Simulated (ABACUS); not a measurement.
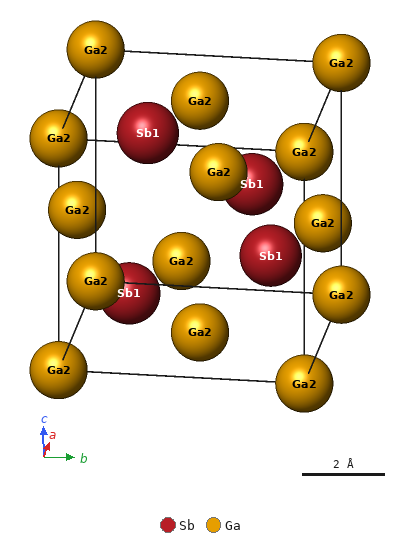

The structure as given in the input (spheres-only view of the cell 4 times as large as that of the calculation, set on its symmetry axes, seen at an oblique angle; atoms are numbered from 1 in the order of the input).

**Run report: GaSb, band-structure run (part 1 of 2)**

System: GaSb (F-43m, 2 atoms in the cell).
Method: Kohn-Sham DFT of a periodic cell, SOGGA, PseudoDojo NC SR 0.4 PBEsol stringent, no spin polarisation (ABACUS 3.10.1).

The structure derives from an entry of the Crystallography Open Database. It belongs to a series of runs on one base structure; here: bands on the converged density.

**The input**
```
INPUT_PARAMETERS
suffix              GaSb
calculation         nscf
basis_type          pw
pseudo_dir          ./
symmetry            -1
dft_functional      GGA_X_SOGGA+GGA_C_PBE
ecutwfc             114.0
pseudo_rcut         10
nspin               1
nbands              33
ks_solver           dav
smearing_method     fd
smearing_sigma      0.00367493
scf_thr             1e-08
scf_nmax            100
mixing_type         broyden
mixing_beta         0.7
init_chg            file
pw_diag_thr         1e-07
out_band            1
kpar                4
```

**File STRU**
```
ATOMIC_SPECIES
Sb 121.7600 Sb.upf
Ga 69.7230 Ga.upf

LATTICE_CONSTANT
1.8897261246

LATTICE_VECTORS
4.3260792900 0.0000000000 0.0000000000
2.1630396450 3.7464945639 0.0000000000
2.1630396450 1.2488315213 3.5322289491

ATOMIC_POSITIONS
Direct

Sb
0.0
1
0.7500000000 0.7500000000 0.7500000000 1 1 1

Ga
0.0
1
0.0000000000 0.0000000000 0.0000000000 1 1 1
```

**File KPT**
```
K_POINTS
12
Line
0.00000000 0.00000000 0.00000000 10 // G
0.50000000 0.00000000 0.50000000 10 // X
0.50000000 0.25000000 0.75000000 10 // W
0.37500000 0.37500000 0.75000000 10 // K
0.00000000 0.00000000 0.00000000 10 // G
0.50000000 0.50000000 0.50000000 10 // L
0.62500000 0.25000000 0.62500000 10 // U
0.50000000 0.25000000 0.75000000 10 // W
0.50000000 0.50000000 0.50000000 10 // L
0.37500000 0.37500000 0.75000000 1 // K
0.62500000 0.25000000 0.62500000 10 // U
0.50000000 0.00000000 0.50000000 1 // X
```

Launch command:
```bash
OMP_NUM_THREADS=1 mpirun -np 4 abacus > log
```

**Log**
```
ABACUS v3.10.1

               Atomic-orbital Based Ab-initio Computation at UStc

 ------------------------------------------------------------------------------------

 READING GENERAL INFORMATION
                           global_out_dir = OUT.GaSb/
                           global_in_card = INPUT
                               pseudo_dir = ./
                              orbital_dir =
                                    DSIZE = 4
                                    GSIZE = 1

 READING UNITCELL INFORMATION
                                    ntype = 2
                  lattice constant (Bohr) = 1.88973
              lattice constant (Angstrom) = 1

 READING ATOM TYPE 1
                               atom label = Sb
                      L=0, number of zeta = 1
                      L=1, number of zeta = 1
                      L=2, number of zeta = 1
             number of atom for this type = 1

 READING ATOM TYPE 2
                               atom label = Ga
                      L=0, number of zeta = 1
                      L=1, number of zeta = 1
                      L=2, number of zeta = 1
             number of atom for this type = 1

                        TOTAL ATOM NUMBER = 2
DIRECT COORDINATES
    atom                   x                   y                   z     mag                  vx                  vy                  vz
taud_Sb1            0.7500000000        0.7500000000        0.7500000000  0.0000        0.0000000000        0.0000000000        0.0000000000
taud_Ga1            0.0000000000        0.0000000000        0.0000000000  0.0000        0.0000000000        0.0000000000        0.0000000000

                          Volume (Bohr^3) = 386.336
                             Volume (A^3) = 57.249

 Lattice vectors: (Cartesian coordinate: in unit of a_0)
             +4.32608                  +0                  +0
             +2.16304            +3.74649                  +0
             +2.16304            +1.24883            +3.53223
 Reciprocal vectors: (Cartesian coordinate: in unit of 2 pi/a_0)
            +0.231156           -0.133458          -0.0943691
                   -0           +0.266916          -0.0943691
                   +0                  -0           +0.283107
 The esolver type has been set to : ksdft_pw

                PAO radial cut off (Bohr) = 10

 Read in pseudopotential file is Sb.upf
                     pseudopotential type = NC
          exchange-correlation functional = PBESOL
                 nonlocal core correction = 1
                        valence electrons = 23
                                     lmax = 2
                           number of zeta = 5
                     number of projectors = 6
                           L of projector = 0
                           L of projector = 0
                           L of projector = 1
                           L of projector = 1
                           L of projector = 2
                           L of projector = 2
 XC functional updated to : GGA_X_SOGGA+GGA_C_PBE
          exchange-correlation functional = GGA_X_SOGGA+GGA_C_PBE
                PAO radial cut off (Bohr) = 10

 Read in pseudopotential file is Ga.upf
                     pseudopotential type = NC
          exchange-correlation functional = PBESOL
                 nonlocal core correction = 1
                        valence electrons = 21
                                     lmax = 2
                           number of zeta = 5
                     number of projectors = 6
                           L of projector = 0
                           L of projector = 0
                           L of projector = 1
                           L of projector = 1
                           L of projector = 2
                           L of projector = 2
 XC functional updated to : GGA_X_SOGGA+GGA_C_PBE
          exchange-correlation functional = GGA_X_SOGGA+GGA_C_PBE
     initial pseudo atomic orbital number = 26

 SETUP THE ELECTRONS NUMBER
            electron number of element Sb = 23
      total electron number of element Sb = 23
            electron number of element Ga = 21
      total electron number of element Ga = 21
            AUTOSET number of electrons:  = 44
                           occupied bands = 22
                                   NBANDS = 33
                                   NLOCAL = 18

%%%%%%%%%%%%%%%%%%%%%%%%%%%%%%%%%%%%%%%%%%%%%%%%%%%%%%%%%%%%%%%%%%%%%%%%%%%%%%%%%%%%%%%%%%%%%%%%%%%%%%%%%%
 Warning: the number of valence electrons in pseudopotential > 5 for Sb: [Kr] 4d10 5s2 5p3
 Warning: the number of valence electrons in pseudopotential > 3 for Ga: [Ar] 3d10 4s2 4p1
 Pseudopotentials with additional electrons can yield (more) accurate outcomes, but may be less efficient.
 If you're confident that your chosen pseudopotential is appropriate, you can safely ignore this warning.
%%%%%%%%%%%%%%%%%%%%%%%%%%%%%%%%%%%%%%%%%%%%%%%%%%%%%%%%%%%%%%%%%%%%%%%%%%%%%%%%%%%%%%%%%%%%%%%%%%%%%%%%%%

 SETUP THE PLANE WAVE BASIS
 energy cutoff for charge/potential (unit:Ry) = 456
            fft grid for charge/potential = [ 60, 60, 60 ]
                        fft grid division = [ 1, 1, 1 ]
        big fft grid for charge/potential = [ 60, 60, 60 ]
                                     nbxx = 216000
                                     nrxx = 216000

 SETUP PLANE WAVES FOR CHARGE/POTENTIAL
                    number of plane waves = 63375
                         number of sticks = 2095

 PARALLEL PW FOR CHARGE/POTENTIAL
     PROC   COLUMNS(POT)             PW
        1           2095          63375
 --------------- sum -------------------
        1           2095          63375
                            number of |g| = 516
                                  max |g| = 41.1436
                                  min |g| = 0

----------- Double Check Mixing Parameters Begin ------------
mixing_type: broyden
mixing_beta: 0.7
mixing_gg0: 1
mixing_gg0_min: 0.1
mixing_ndim: 8
----------- Double Check Mixing Parameters End ------------

 SETUP K-POINTS
                                    nspin = 1
                                   nkstot = 102
K-POINTS DIRECT COORDINATES
 KPOINTS    DIRECT_X    DIRECT_Y    DIRECT_Z  WEIGHT
       1  0.00000000  0.00000000  0.00000000  1.0000
       2  0.05000000  0.00000000  0.05000000  1.0000
       3  0.10000000  0.00000000  0.10000000  1.0000
       4  0.15000000  0.00000000  0.15000000  1.0000
       5  0.20000000  0.00000000  0.20000000  1.0000
       6  0.25000000  0.00000000  0.25000000  1.0000
       7  0.30000000  0.00000000  0.30000000  1.0000
       8  0.35000000  0.00000000  0.35000000  1.0000
       9  0.40000000  0.00000000  0.40000000  1.0000
      10  0.45000000  0.00000000  0.45000000  1.0000
      11  0.50000000  0.00000000  0.50000000  1.0000
      12  0.50000000  0.02500000  0.52500000  1.0000
      13  0.50000000  0.05000000  0.55000000  1.0000
      14  0.50000000  0.07500000  0.57500000  1.0000
      15  0.50000000  0.10000000  0.60000000  1.0000
      16  0.50000000  0.12500000  0.62500000  1.0000
      17  0.50000000  0.15000000  0.65000000  1.0000
      18  0.50000000  0.17500000  0.67500000  1.0000
      19  0.50000000  0.20000000  0.70000000  1.0000
      20  0.50000000  0.22500000  0.72500000  1.0000
      21  0.50000000  0.25000000  0.75000000  1.0000
      22  0.48750000  0.26250000  0.75000000  1.0000
      23  0.47500000  0.27500000  0.75000000  1.0000
      24  0.46250000  0.28750000  0.75000000  1.0000
      25  0.45000000  0.30000000  0.75000000  1.0000
      26  0.43750000  0.31250000  0.75000000  1.0000
      27  0.42500000  0.32500000  0.75000000  1.0000
      28  0.41250000  0.33750000  0.75000000  1.0000
      29  0.40000000  0.35000000  0.75000000  1.0000
      30  0.38750000  0.36250000  0.75000000  1.0000
[... 72 further k points ...]

           k-point number in this process = 26
       minimum distributed K point number = 25

[... K-POINTS CARTESIAN COORDINATES: 26 rows ...]

[... K-POINTS DIRECT COORDINATES: 26 rows ...]

 SETUP PLANE WAVES FOR WAVE FUNCTIONS
     energy cutoff for wavefunc (unit:Ry) = 114
              fft grid for wave functions = [ 60, 60, 60 ]
                    number of plane waves = 9377
                         number of sticks = 583

 PARALLEL PW FOR WAVE FUNCTIONS
     PROC   COLUMNS(POT)             PW
        1            583           9377
 --------------- sum -------------------
        1            583           9377

 SETUP NONLOCAL PSEUDOPOTENTIALS IN PLANE WAVE BASIS
 Sb non-local projectors:
 projector 1 L=0
 projector 2 L=0
 projector 3 L=1
 projector 4 L=1
 projector 5 L=2
 projector 6 L=2
 Ga non-local projectors:
 projector 1 L=0
 projector 2 L=0
 projector 3 L=1
 projector 4 L=1
 projector 5 L=2
 projector 6 L=2
      TOTAL NUMBER OF NONLOCAL PROJECTORS = 36

 Init Non-Local PseudoPotential table :
 Init Non-Local-Pseudopotential done.

                                     npwx = 7968

 Make real space PAO into reciprocal space.
       max mesh points in Pseudopotential = 1001
     dq(describe PAO in reciprocal space) = 0.01
                                    max q = 1286

 number of pseudo atomic orbitals for Sb is 5
WARNING: norm of atomic wavefunction # 5 of atomic type Sb is 0.999914, renormalized

 number of pseudo atomic orbitals for Ga is 5
WARNING: norm of atomic wavefunction # 4 of atomic type Ga is 0.999997, renormalized
WARNING: norm of atomic wavefunction # 5 of atomic type Ga is 0.998782, renormalized

 -------------------------------------------
 NONSELF-CONSISTENT
 -------------------------------------------
                                 init_chg = file
 try to read charge from file
 Read in the charge density: OUT.GaSb//GaSb-CHARGE-DENSITY.restart

 PW ALGORITHM --------------- ION=   1  ELEC=   1--------------------------------

 k(1/102) Iter steps (avg)=9 threshold=1e-07

 k(2/102) Iter steps (avg)=9 threshold=1e-07
```
